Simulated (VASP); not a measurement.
# Band structure of Hf₂SnC, by element

Hf₂SnC, hexagonal, space group P6₃/mmc (No. 194), with a = 3.371 Å and c = 14.606 Å. A PBEsol calculation by VASP (10 × 10 × 2 k-points). The size of the dots shows how much of each state lies on each element, as shares of the weight projected on atoms.

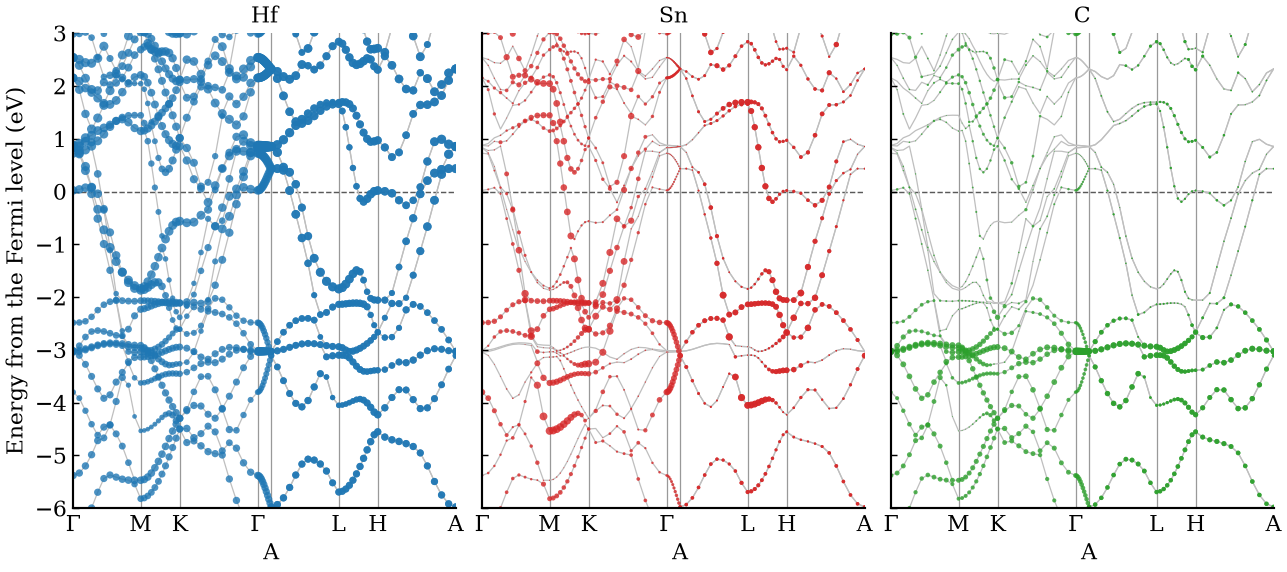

Within 0.3 eV of the Fermi level the states on these lines have 81 % of their weight on Hf, 14 % on Sn and 5 % on C. No spin–orbit coupling is included, which for Hf and Sn changes the bands noticeably. Whether Hf₂SnC takes this structure at room conditions isn't tested here.

Run time: 2 min on 8 MPI ranks of Intel Xeon 6975P-C (Granite Rapids), shared host (VASP, SCF and bands, PBEsol, Hf2SnC, 8 atoms, k-mesh 10×10×2, cutoff 520 eV).
